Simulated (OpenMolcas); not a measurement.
## Multiconfigurational calculation, with input and output: Cr⁴⁺

- system: Cr⁴⁺, among 6 point charges of −2 e at 1.71 Å, octahedron (Oh), whose field is part of the energies.
- method: state-averaged CASSCF, active space 2 electrons in the shell 3d, basis ANO-RCC-VDZP, DKH2 scalar Hamiltonian, spin-orbit coupling by RASSI with atomic mean-field integrals (OpenMolcas)

## The input
```
&GATEWAY
Coord
1

Cr 0.0 0.0 0.0
Basis=ANO-RCC-VDZP
Group=XYZ
NoMove
AngMom=0.0 0.0 0.0
AMFI
XField
3 Angstrom 0
1.710000 0.000000 0.000000 -2.000000
0.000000 1.710000 0.000000 -2.000000
0.000000 0.000000 1.710000 -2.000000
&SEWARD
&RASSCF
FileOrb=start.orb
Symmetry=1
Spin=3
nActEl=2 0 0
Inactive=3 6
Ras2=5 0
CIRoot=10 10 1
SDav=10
CIMx=300
Iter=120 100
PrWF=0.3
OrbListing=Nothing
MaxOrb=0
>>> COPY $Project.JobIph JOB001
&RASSCF
FileOrb=start.orb
Symmetry=1
Spin=1
nActEl=2 0 0
Inactive=3 6
Ras2=5 0
CIRoot=15 15 1
SDav=15
CIMx=300
Iter=120 100
PrWF=0.3
OrbListing=Nothing
MaxOrb=0
>>> COPY $Project.JobIph JOB002
&RASSI
NrOfJobIphs=2 10 15
1 2 3 4 5 6 7 8 9 10
1 2 3 4 5 6 7 8 9 10 11 12 13 14 15
IphNames
JOB001
JOB002
EJob
SpinOrbit
DIPRint=1.0
SOCoupling=1000.0
Subsets=2
Property=9
'ANGMOM' 1 'ANGMOM' 2 'ANGMOM' 3 'MLTPL  1' 1 'MLTPL  1' 2 'MLTPL  1' 3
'AMFI' 1 'AMFI' 2 'AMFI' 3
SOProperty=3
'ANGMOM' 1 'ANGMOM' 2 'ANGMOM' 3
```

The file start.orb holds starting orbitals from an earlier step. A driver script formed the levels outside the program, from RASSI's spin-orbit matrix and the active-space energies, averaged over the components of each term or state.

Hardware: 1 CPU thread, shared host.

Command:
```bash
OMP_NUM_THREADS=1 MOLCAS_MEM=1689 MOLCAS_PROJECT=a pymolcas a.inp > a.log  # once for each step of the input, in one work folder
```

## Log (extracts)
```
--- SEWARD ---
Basis set label: CR.ANO-RCC...5S4P2D1F.

      Electronic valence basis set:
      ------------------
      Associated Effective Charge  24.000000 au
      Associated Actual Charge     24.000000 au
      Nuclear Model: Point charge

      Shell  nPrim  nBasis  Cartesian Spherical Contaminant
         s      21       5        X
         p      15       4        X
         d      10       2                 X
         f       6       1                 X
                  Relativistic Douglas-Kroll-Hess integrals:
                    - DKH order of Hamiltonian: 2
                    - DKH order of Properties : 0
                  Atomic mean-field integrals
--- RASSCF ---
Wave function specifications:
      -----------------------------

      Number of closed shell electrons          18
      Number of electrons in active shells       2
      Max number of holes in RAS1 space          0
      Max nr of electrons in RAS3 space          0
      Number of inactive orbitals                9
      Number of active orbitals                  5
      Number of secondary orbitals              20
      Spin quantum number                      1.0
      State symmetry                             1
Orbital specifications:
      -----------------------

      Symmetry species                           1   2
                                                ag  au
      Frozen orbitals                            0   0
      Inactive orbitals                          3   6
      Active orbitals                            5   0
      RAS1 orbitals                              0   0
      RAS2 orbitals                              5   0
      RAS3 orbitals                              0   0
      Secondary orbitals                         7  13
      Deleted orbitals                           0   0
      Number of basis functions                 15  19
      Number of CSFs                            10
      Number of root(s) required                10
      Iter CI   SX   CI       RASSCF       Energy    max ROT     max BLB   max BLB  Level Ln srch  Step   QN
          iter iter root      energy       change     param      element    value   shift minimum  type update
 Nr of preliminary CI iterations:   1
      Total energies have been shifted. Add                -1000.00 au
        1   1    7    0   -60.40719626    0.00E+00  -2.96E-01*   5  11 2 -5.98E-01*  0.08   0.00    SX    NO
        2   1    6    0   -60.81961369   -4.12E-01*  2.34E-02    4  10 2  1.65E-01*  0.34   0.00    SX    NO
        3   1    5    0   -60.83014429   -1.05E-02*  1.33E-02    3  12 2  1.44E-02*  0.29   0.00    SX    NO
        4   1    5    0   -60.83057722   -4.33E-04* -1.77E-03    6  12 2  7.18E-03*  0.30   0.00    SX    NO
        5   1    5    0   -60.83059994   -2.27E-05* -5.50E-04    6  12 2 -9.70E-04*  0.30   0.83    QN   YES
        6   1    4    0   -60.83060125   -1.30E-06* -3.92E-05    3  10 1  6.36E-05   0.30   1.03    QN   YES
        7   1    3    0   -60.83060125   -6.02E-09  -3.07E-06    3  10 1  1.20E-05   0.30   1.10    QN   YES
      Convergence after  7 iterations
        8   1    3    0   -60.83060125   -7.09E-11  -3.07E-06    3  10 1  4.72E-07   0.30   1.10    QN   YES
      Natural orbitals and occupation numbers for root  1
      sym 1:   0.113463   0.886537   0.000000   0.886537   0.113463
      Natural orbitals and occupation numbers for root  2
      sym 1:   0.889176   0.889176   0.110824   0.110824   0.000000
      Natural orbitals and occupation numbers for root  3
      sym 1:   0.889160   0.110840   0.110840   0.889160  -0.000000
::    RASSCF root number  1 Total energy:  -1060.87673160
::    RASSCF root number  2 Total energy:  -1060.87673160
::    RASSCF root number  3 Total energy:  -1060.87673160
::    RASSCF root number  4 Total energy:  -1060.85040290
::    RASSCF root number  5 Total energy:  -1060.85040290
::    RASSCF root number  6 Total energy:  -1060.85040290
::    RASSCF root number  7 Total energy:  -1060.81885432
::    RASSCF root number  8 Total energy:  -1060.76858489
::    RASSCF root number  9 Total energy:  -1060.76858489
::    RASSCF root number 10 Total energy:  -1060.76858489
--- RASSCF ---
Wave function specifications:
      -----------------------------

      Number of closed shell electrons          18
      Number of electrons in active shells       2
      Max number of holes in RAS1 space          0
      Max nr of electrons in RAS3 space          0
      Number of inactive orbitals                9
      Number of active orbitals                  5
      Number of secondary orbitals              20
      Spin quantum number                      0.0
      State symmetry                             1
Orbital specifications:
      -----------------------

      Symmetry species                           1   2
                                                ag  au
      Frozen orbitals                            0   0
      Inactive orbitals                          3   6
      Active orbitals                            5   0
      RAS1 orbitals                              0   0
      RAS2 orbitals                              5   0
      RAS3 orbitals                              0   0
      Secondary orbitals                         7  13
      Deleted orbitals                           0   0
      Number of basis functions                 15  19
      Number of CSFs                            15
      Number of root(s) required                15
      Iter CI   SX   CI       RASSCF       Energy    max ROT     max BLB   max BLB  Level Ln srch  Step   QN
          iter iter root      energy       change     param      element    value   shift minimum  type update
 Nr of preliminary CI iterations:   1
      Total energies have been shifted. Add                -1000.00 au
        1   1    3    0   -60.74613451    0.00E+00   1.46E-02    4  11 1 -7.55E-03*  0.30   0.00    SX    NO
        2   1    5    0   -60.74678341   -6.49E-04* -8.08E-04    6  10 2 -7.84E-03*  0.28   0.00    SX    NO
        3   1    5    0   -60.74680983   -2.64E-05* -6.66E-04    3  10 2 -7.74E-04*  0.29   0.00    SX    NO
        4   1    4    0   -60.74681112   -1.28E-06* -7.58E-05    6  10 2 -3.72E-04*  0.29   0.00    SX    NO
        5   1    4    0   -60.74681119   -6.80E-08* -2.79E-05    6  10 2  5.56E-05   0.29   0.84    QN   YES
        6   1    3    0   -60.74681119   -4.03E-09  -2.51E-06    3  10 1 -3.79E-06   0.29   1.05    QN   YES
      Convergence after  6 iterations
        7   1    3    0   -60.74681119   -3.07E-11  -2.51E-06    3  10 1 -6.47E-07   0.29   1.05    QN   YES
      Natural orbitals and occupation numbers for root  1
      sym 1:   0.177393   0.000110   0.836819   0.224907   0.760771
      Natural orbitals and occupation numbers for root  2
      sym 1:   0.780726   0.154682   0.000168   0.203147   0.861277
      Natural orbitals and occupation numbers for root  3
      sym 1:   0.249063   0.001233   0.921277   0.708726   0.119701
::    RASSCF root number  1 Total energy:  -1060.79838718
::    RASSCF root number  2 Total energy:  -1060.79838718
::    RASSCF root number  3 Total energy:  -1060.79838718
::    RASSCF root number  4 Total energy:  -1060.79407205
::    RASSCF root number  5 Total energy:  -1060.79407205
::    RASSCF root number  6 Total energy:  -1060.75066192
::    RASSCF root number  7 Total energy:  -1060.75066192
::    RASSCF root number  8 Total energy:  -1060.75066192
::    RASSCF root number  9 Total energy:  -1060.73859345
::    RASSCF root number 10 Total energy:  -1060.73793371
::    RASSCF root number 11 Total energy:  -1060.73793371
::    RASSCF root number 12 Total energy:  -1060.73793371
::    RASSCF root number 13 Total energy:  -1060.72098615
::    RASSCF root number 14 Total energy:  -1060.72098615
::    RASSCF root number 15 Total energy:  -1060.57250954
--- RASSI ---
SPIN-FREE ENERGIES:
  (Shifted by EMIN (a.u.) =      -1060.8767316032)

 SF State       Relative EMIN(au)   Rel lowest level(eV)    D:o, cm**(-1)      L_eff

     1             0.0000000000        0.0000000000              0.0000         3.0
     2             0.0000000000        0.0000000000              0.0000         3.0
     3             0.0000000000        0.0000000000              0.0000         3.0
     4             0.0263287021        0.7164404811           5778.4822         3.0
     5             0.0263287021        0.7164404811           5778.4822         3.0
     6             0.0263287021        0.7164404811           5778.4822         3.0
     7             0.0578772807        1.5749210413          12702.5949         3.0
    11             0.0783444249        2.1318604064          17194.6138         2.4
    12             0.0783444249        2.1318604064          17194.6138         2.4
    13             0.0783444249        2.1318604064          17194.6138         2.4
    14             0.0826595483        2.2492808957          18141.6739         2.7
    15             0.0826595483        2.2492808957          18141.6739         2.7
    10             0.1081467084        2.9428218539          23735.4590         1.0
     8             0.1081467084        2.9428218539          23735.4590         1.0
     9             0.1081467084        2.9428218539          23735.4590         1.0
    16             0.1260696826        3.4305308269          27669.0971         3.8
    17             0.1260696826        3.4305308269          27669.0971         3.8
    18             0.1260696826        3.4305308269          27669.0971         3.8
    19             0.1381381515        3.7589305946          30317.8199         3.9
    20             0.1387978918        3.7768830437          30462.6161         4.0
    21             0.1387978918        3.7768830437          30462.6161         4.0
    22             0.1387978918        3.7768830437          30462.6161         4.0
    23             0.1557454536        4.2380496942          34182.1760         3.5
    24             0.1557454536        4.2380496942          34182.1760         3.5
    25             0.3042220588        8.2783039467          66769.0242         0.6
     Dipole printing threshold changed to   1.00000000E+00
Eigenvalues of complex Hamiltonian:
   -----------------------------------
  (Shifted by EMIN (a.u.) =      -1060.8767316032)

 SO State       Relative EMIN(au)   Rel lowest level(eV)    D:o, cm**(-1)     J-value

     1            -0.0013866782        0.0000000000              0.0000         2.0
     2            -0.0013866782        0.0000000000              0.0000         2.2
     3            -0.0012214297        0.0044966428             36.2679         2.1
     4            -0.0012214297        0.0044966428             36.2679         2.2
     5            -0.0012214297        0.0044966428             36.2679         2.2
     6             0.0010155421        0.0653677453            527.2264         2.3
     7             0.0010155421        0.0653677453            527.2264         3.1
     8             0.0010155421        0.0653677453            527.2264         3.1
     9             0.0022015665        0.0976411131            787.5287         3.2
    10             0.0255809352        0.7338261456           5918.7070         2.4
    11             0.0258183986        0.7402878540           5970.8242         2.4
    12             0.0258183986        0.7402878540           5970.8242         2.4
    13             0.0258183986        0.7402878540           5970.8242         2.5
    14             0.0267787980        0.7664216527           6181.6075         2.9
    15             0.0267787980        0.7664216527           6181.6075         2.9
    16             0.0267787980        0.7664216527           6181.6075         2.5
    17             0.0269081605        0.7699417852           6209.9993         3.0
    18             0.0269081605        0.7699417852           6209.9993         2.6
    19             0.0579819862        1.6155036589          13029.9157         2.6
    20             0.0579819862        1.6155036589          13029.9157         2.8
    21             0.0579819862        1.6155036589          13029.9157         2.6
    22             0.0783306276        2.1692184005          17495.9263         2.0
    23             0.0783306276        2.1692184005          17495.9263         2.0
    24             0.0783306276        2.1692184005          17495.9263         1.6
    25             0.0825354477        2.2836373823          18418.7776         2.3
    26             0.0825354477        2.2836373823          18418.7776         2.0
    27             0.1065962603        2.9383654477          23699.5156         0.2
    28             0.1074103912        2.9605190783          23878.1967         0.7
    29             0.1074103912        2.9605190783          23878.1967         0.7
    30             0.1074103912        2.9605190783          23878.1967         1.0
    31             0.1089750840        3.0030965390          24221.6071         1.8
    32             0.1089750840        3.0030965390          24221.6071         1.8
    33             0.1089750840        3.0030965390          24221.6071         1.0
    34             0.1090212611        3.0043530822          24231.7418         2.0
    35             0.1090212611        3.0043530822          24231.7418         1.0
    36             0.1261343651        3.4700243645          27987.6340         2.9
    37             0.1261343651        3.4700243645          27987.6340         2.9
    38             0.1261343651        3.4700243645          27987.6340         3.2
    39             0.1381672383        3.7974555240          30628.5444         3.1
    40             0.1388163378        3.8151184234          30771.0053         1.6
    41             0.1388163378        3.8151184234          30771.0053         3.8
Weights of the five most important spin-orbit-free states for each spin-orbit state.

 SO State  Total energy (au)           Spin-free states, spin, and weights
 -------------------------------------------------------------------------------------------------------
    1        -0.001387       3 1.0  0.6520    2 1.0  0.1851    1 1.0  0.1541    6 1.0  0.0043    4 1.0  0.0024
    2        -0.001387       1 1.0  0.5067    2 1.0  0.4757    3 1.0  0.0088    5 1.0  0.0039    4 1.0  0.0032
    3        -0.001221       2 1.0  0.4977    3 1.0  0.4946    1 1.0  0.0042    4 1.0  0.0015    5 1.0  0.0015
    4        -0.001221       1 1.0  0.4942    2 1.0  0.3433    3 1.0  0.1591    6 1.0  0.0015    4 1.0  0.0010
    5        -0.001221       1 1.0  0.4982    3 1.0  0.3429    2 1.0  0.1555    6 1.0  0.0015    5 1.0  0.0010
    6         0.001016       3 1.0  0.4903    2 1.0  0.4861    1 1.0  0.0202    5 1.0  0.0016    4 1.0  0.0016
    7         0.001016       3 1.0  0.4973    1 1.0  0.4868    2 1.0  0.0126    6 1.0  0.0016    5 1.0  0.0008
    8         0.001016       2 1.0  0.4980    1 1.0  0.4896    3 1.0  0.0090    6 1.0  0.0016    4 1.0  0.0008
    9         0.002202       1 1.0  0.3333    2 1.0  0.3333    3 1.0  0.3333   19 0.0  0.0001   10 1.0  0.0000
   10         0.025581       4 1.0  0.3333    5 1.0  0.3333    6 1.0  0.3333    3 1.0  0.0000    2 1.0  0.0000
   11         0.025818       6 1.0  0.4952    4 1.0  0.2547    5 1.0  0.2410    7 1.0  0.0047    1 1.0  0.0016
   12         0.025818       6 1.0  0.4952    5 1.0  0.2547    4 1.0  0.2410    7 1.0  0.0047    1 1.0  0.0016
```

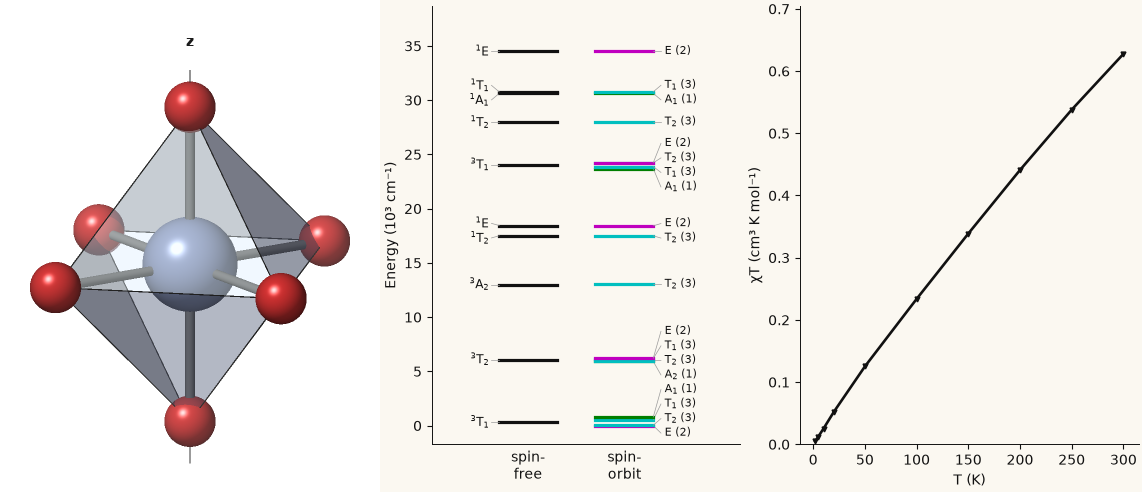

**Figure 1.** Cr⁴⁺ (3d²) among 6 point charges of −2 e at 1.71 Å, arranged as: octahedron (Oh), with its levels and susceptibility. Labels give the representation in O, Td, D4 or D3 as the site allows (double group for half-integer spin) where it could be assigned and, in brackets, the degeneracy; spin-free states, where drawn, share the zero of the spin-orbit levels. Powder susceptibility by Van Vleck's formula. The ground level is E, doubly degenerate, 100 % from states of spin multiplicity 3. Its principal g values are all close to zero. The next level lies at 36 cm⁻¹ (T₂). The lowest spin-free state is ³T₁, from the free-ion F term; of the same spin there follow at 5,780 cm⁻¹ (³T₂), 12,700 cm⁻¹ (³A₂) and 23,700 cm⁻¹ (³T₁) above it. χT is 0.00503 cm³ K mol⁻¹ at 2 K and 0.628 at 300 K, an effective moment of 2.24 μB.

## Summary

- outcome: converged
- energy of the lowest spin-free term: −1060.87673 hartree
- energy of the lowest spin-orbit level: −1060.87812 hartree
- largest spread among components of a term: 0.0 cm⁻¹
- wall time: 6.2 s

## Remarks

Without dynamic correlation the splittings between terms come out too large, often by 20 to 50 %. To bear in mind: point charges lack covalency, field too small at true ligand charges.
